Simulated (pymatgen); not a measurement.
# TiZnBi₂O₆ seen with X-rays and with neutrons

TiZnBi₂O₆, orthorhombic, space group Amm2 (No. 38), a = 7.161 Å, b = 6.185 Å and c = 7.257 Å (computed by DFT). The two patterns below are simulations from the same structure, for Mo Kα₁ radiation (0.7093 Å) and neutrons of 1.909 Å (without magnetic scattering). The axis Q = 4π sin θ/λ doesn’t depend on the wavelength, so lines of the same planes stand at the same place.

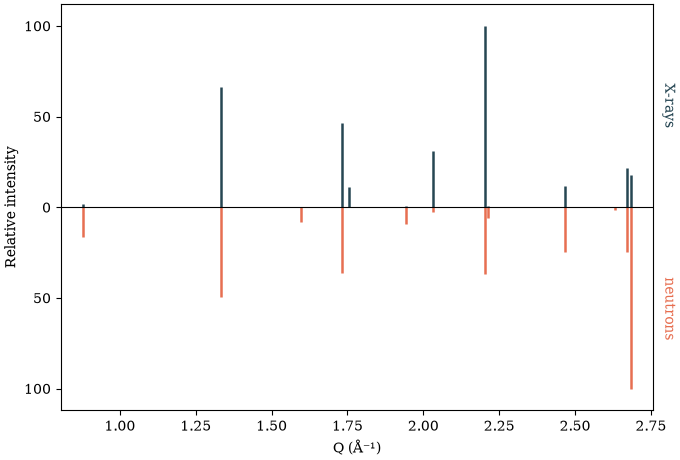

In the range that both cover, (211) (d = 2.850 Å) is the strongest line with X-rays and (220) (d = 2.340 Å) with neutrons. (220) goes from 18 % with X-rays to 100 % with neutrons. (211) goes from 100 % with X-rays to 37 % with neutrons. X-rays scatter from electrons, so Bi with 83 of them outweighs O with 8, and the atoms' scattering falls off towards high Q. Neutrons scatter from nuclei, without such a fall-off, and with scattering lengths that have nothing to do with the number of electrons: 8.5 fm for Bi, 5.7 fm for Zn, −3.4 fm for Ti and 5.8 fm for O. The negative sign of Ti means a phase opposite to that of the other nuclei. The X-ray pattern was computed with B factors of 0.9 to 2.0 Å², the neutron pattern with the atoms at rest. Both patterns are scaled to their strongest line in the range shown, and some weak lines are left out. The run says nothing on whether this crystal structure is the stable one.

What the underlying runs cost (pymatgen, TiZnBi2O6), all on 1 thread of Arm Neoverse V2, shared host:

| run | wall time |
| --- | --- |
| X-ray powder pattern | 1.3 s |
| neutron powder pattern | 1.3 s |
